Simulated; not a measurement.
## Single-point calculation of GaAs (charge −0.2)

GaAs (F-43m, 2 atoms in the cell, total charge −0.2), computed with DFT PBE, scalar-relativistic, plane waves, PAW, no spin polarisation.

The structure derives from an entry of the Crystallography Open Database. Figures and captions count atoms from 1; the log counts them from 0 in places.

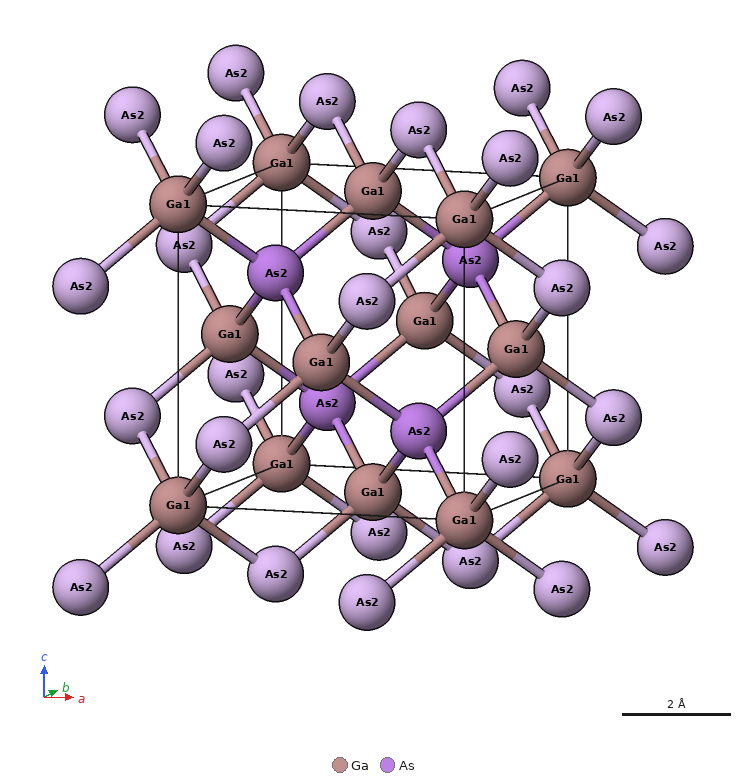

Fig. 1: The structure as given in the input (ball-and-stick view of the cell 4 times as large as that of the calculation, set on its symmetry axes, seen slightly off an axis; neighbours outside the cell are drawn fainter; atoms are numbered from 1 in the order of the input). Near neighbours in the crystal (not all of them lie inside the picture): Ga has 4 As at 2.45 Å; As has 4 Ga at 2.45 Å.

Input:
```yaml
crystal:
  lattice:
    - [0.0, 2.82685, 2.82685]
    - [2.82685, 0.0, 2.82685]
    - [2.82685, 2.82685, 0.0]
  atoms:
    - { symbol: Ga, position: [0.0, 0.0, 0.0] }
    - { symbol: As, position: [0.25, 0.25, 0.25] }
total_charge: -0.2
basis:
  ecutwfc: 420
  fft_grid_basis: typed
kpoints:
  mp_grid: { grid: [10, 10, 10] }
hamiltonian:
  xc: pbe
scf:
  occupations: { method: gaussian, width: 0.05 }
output:
  forces: true
  stress: true
  eigenvalues: true
  bader: true
  write_density: true
  volumetric_format: npy
```

Run on 1 thread of Arm Neoverse V2, 24 GiB of memory available, shared host.

Command:
```bash
dft run input.yaml --threads 1 --pin off --max-ram 2560MiB --backend cpu --events-out ev --progress --plain --runs-dir out
```

The program's output:
```
Engine: dft, aarch64-unknown-linux-gnu
Pseudopotentials: kind: paw
Pseudopotential: Ga, paw, valence charge 13, recommended cutoff 420 eV (normal), Ga.paw
Pseudopotential: As, paw, valence charge 15, recommended cutoff 420 eV (normal), As.paw
Functional definition: PBE
  parameter kappa = 0.804
  parameter beta = 0.06672455060314922
  exchange = pbe_x(kappa = kappa, mu = beta*pi^2/3)
  correlation = pbe_c(beta = beta)
Crystal: 2 atoms, lattice volume = 45.179 Å³
Basis set: ecut = 420 eV, 893 PW (Γ), exchange–correlation on 54×54×54 points (8 copies of the dense FFT grid, shifted against one another)
Bands: 19, of which v1, the nominal top of the filled ones, is band 14 counted from 1 (13 counted from 0)
Symmetry: 24 space group operations
Space group: F-43m (ITA 216), of the structure as read, at distance tolerance 3.6e-5 Å
k-points: 47 of 1000 (time reversal used)
Non-local potential: Ga, projectors of the file, l = 0: 2, l = 1: 2, l = 2: 3, l = 3: 1
Non-local potential: As, projectors of the file, l = 0: 2, l = 1: 2, l = 2: 3, l = 3: 1
PAW form: soft (Blöchl's): semilocal exchange-correlation on the pseudo side does not see the compensation charge
PAW one-centre angular grid: Ga, 590 points (default); XC on 64 Gauss nodes
PAW one-centre angular grid: As, 590 points (default); XC on 64 Gauss nodes
Initial density: superposition of atomic densities (neutral atoms scaled as one to the charged cell's electrons: chi_scale 0, normalization atom), corrected by the library's trained network
Initial wavefunctions: pseudopotential atomic-orbital guess
Functional: x = pbe(κ = 0.804, μ = 0.2195149727645171), c = pbe(β = 0.06672455060314922)
SCF iter   1: F=—  HF=-8638.044632 eV  |F-HF|=—  |Δ(HF+E_count)|=         —  Δρ=2.95e-2  dr2=2.90e-1  ethr=1.77e-3  ⟨swp⟩=5.9  Hψ=4521  notcnv=0
preconditioner: auto → Kerker (q_TF=auto, 2.522 Å⁻¹)  [metal: Δε(μ)=0.042 eV  Ē_g=15.585 eV  σ=0.050 eV  W_gap=0.41  n_scr=14 (ndim 8)  ℏωp=23.6 eV  f_vac=0.086  D(μ)=0.79/eV (n_scr^D=0)]
SCF iter   2: F=—  HF=-8637.946889 eV  |F-HF|=—  |Δ(HF+E_count)|=   9.77e-2  Δρ=1.25e-2  dr2=8.19e-2  ethr=1.03e-3  ⟨swp⟩=2.1  Hψ=1863  notcnv=0  defer=30
preconditioner: auto → LDOS  [metal: Δε(μ)=0.039 eV  Ē_g=15.950 eV  σ=0.050 eV  W_gap=0.42  n_scr=14 (ndim 8)  ℏωp=23.6 eV  f_vac=0.081  D(μ)=1.10/eV (n_scr^D=8)  β→1.0]
SCF iter   3: F=—  HF=-8637.918467 eV  |F-HF|=—  |Δ(HF+E_count)|=   2.84e-2  Δρ=5.45e-3  dr2=1.27e-2  ethr=2.90e-4  ⟨swp⟩=2.0  Hψ=1494  notcnv=0  defer=30
SCF iter   4: F=—  HF=-8637.904110 eV  |F-HF|=—  |Δ(HF+E_count)|=   1.44e-2  Δρ=1.84e-3  dr2=1.38e-3  ethr=4.52e-5  ⟨swp⟩=2.0  Hψ=1491  notcnv=0  defer=30
SCF iter   5: F=—  HF=-8637.904864 eV  |F-HF|=—  |Δ(HF+E_count)|=   7.54e-4  Δρ=4.89e-4  dr2=1.30e-4  ethr=4.89e-6  ⟨swp⟩=2.0  Hψ=1548  notcnv=0  defer=30
SCF iter   6: F=—  HF=-8637.904742 eV  |F-HF|=—  |Δ(HF+E_count)|=   1.22e-4  Δρ=1.43e-4  dr2=1.17e-5  ethr=4.60e-7  ⟨swp⟩=2.0  Hψ=1535  notcnv=0  defer=30
SCF iter   7: F=—  HF=-8637.904759 eV  |F-HF|=—  |Δ(HF+E_count)|=   1.71e-5  Δρ=3.50e-5  dr2=4.99e-7  ethr=4.15e-8  ⟨swp⟩=2.0  Hψ=1539  notcnv=0  defer=30
SCF iter   8: F=-8637.904759 eV  HF=-8637.904759 eV  |F-HF|=9.65e-9  |Δ(HF+E_count)|=   6.92e-8  Δρ=3.07e-6  dr2=4.05e-9  ethr=3.55e-10  ⟨swp⟩=8.0  Hψ=4450  notcnv=0
SCF 1 converged in 8 iterations: F = -8637.904759 eV  dr2 = 4.05e-9
  greatest PAW one-centre occupation: 0.999 electrons in one spin orbital (limit 2), on the As atom at site 1 (counted from 0), in its partial waves of l = 2
SCF converged after 8 iterations
Free energy (F): -8637.904759 eV
Harris-Foulkes:  -8637.904759 eV  (|F-HF|=9.65e-9)
Internal energy: -8637.903099 eV  (E = F + TS)
E sigma→0 (E₀):  -8637.903929 eV
Entropy (-TS):   -0.001660 eV (-0.830 meV/atom)
Fermi energy:    9.893984 eV
--- Per-component energies (eV) ---
  E_band       = -310.350697
  E_kinetic    = 221.971495
  E_local      = -3913.868635  (includes V_loc(G=0)·N_el)
  E_nonlocal   = -246.241601
  E_hartree    = 1972.835925
  E_xc         = -150.734544
  E_vxc        = -140.388528  (∫ρ·V_xc dr)
  E_paw        = -3823.137816  (= ΣΔE_a)
  E_vpaw       = -177.495856  (= ΣTr[D̂ρ^β])
  E_aug_tail   = -0.000138  (compensation charges beyond the density's cutoff)
  E_ewald      = -2698.727786
  E_smearing   = -0.001660  (= −TS)
  E_closure    = -0.000000  (closes the sum)
  E_deformation_potential = -2.829513  (in the stress; not in F)
  Σ components = -8637.904759   (vs F -8637.904759, Δ=0.00e0)
--- Forces (eV/Å), atoms counted from 1 ---
  atom   1  Ga     0.00000000    -0.00000000    -0.00000000
  atom   2  As    -0.00000000    -0.00000000     0.00000000
  max |Σ_I F_I| component: 1.15e-16 eV/Å
--- Stress (GPa, compression-positive) ---
        3.567221       0.000000      -0.000000
       -0.000000       3.567221       0.000000
       -0.000000       0.000000       3.567221
  P = ⅓ Tr σ = 3.5672 GPa (35.672 kbar)
--- Band table (eV; the first three rows and the last of 47) ---
  k-point 0: bands = ["-26.9598", "-26.9598", "-26.9598", "-26.9499", "-26.9499", "-6.5747", "-6.5747", "-6.5747", "-6.4950", "-6.4950", "-4.6019", "8.1354", "8.1354", "8.1354", "8.6416", "11.8525", "11.8525", "11.8525", "15.5796"]
  k-point 1: bands = ["-26.9598", "-26.9597", "-26.9597", "-26.9499", "-26.9499", "-6.5843", "-6.5724", "-6.5724", "-6.4952", "-6.4952", "-4.4835", "6.6197", "7.9759", "7.9759", "9.6029", "12.0889", "12.0889", "12.0925", "16.2423"]
  k-point 2: bands = ["-26.9597", "-26.9595", "-26.9595", "-26.9498", "-26.9498", "-6.6073", "-6.5665", "-6.5665", "-6.4952", "-6.4952", "-4.1437", "4.8318", "7.6322", "7.6322", "9.6978", "12.5482", "12.5482", "13.2523", "17.0529"]
  k-point 46: bands = ["-26.9598", "-26.9588", "-26.9580", "-26.9501", "-26.9492", "-6.6791", "-6.5408", "-6.5296", "-6.5077", "-6.4901", "-2.0339", "1.4939", "4.6420", "4.8157", "11.9794", "12.1492", "14.3985", "14.7789", "19.1585"]
--- Bader charges: 2 sites ---
  site symbol  charge [e]  shift [e]
     0     Ga      0.5645     0.0006
     1     As     -0.7645     0.0006
  estimated error of the sums over rays = 4.1e-4 e
```

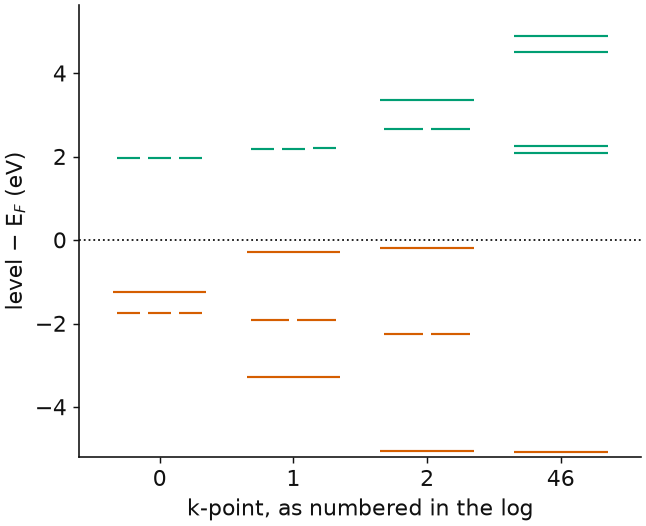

Fig. 2: Kohn–Sham levels near the Fermi level (dotted) at the few k-points that the log prints; levels within 0.02 eV of each other stand side by side. The system is metallic on the full mesh.

Key numbers:

```csv
quantity,value
outcome,converged
space group (tolerance 0.01 Å),F-43m (216)
electrons treated,28.200
free energy,−8637.9048 eV
Fermi energy,9.894 eV
gap on the k-point mesh,none (metallic)
pressure,3.57 GPa
largest force (length of the vector),under 0.001 eV/Å
wall time,19 s
peak memory,0.34 GiB
```
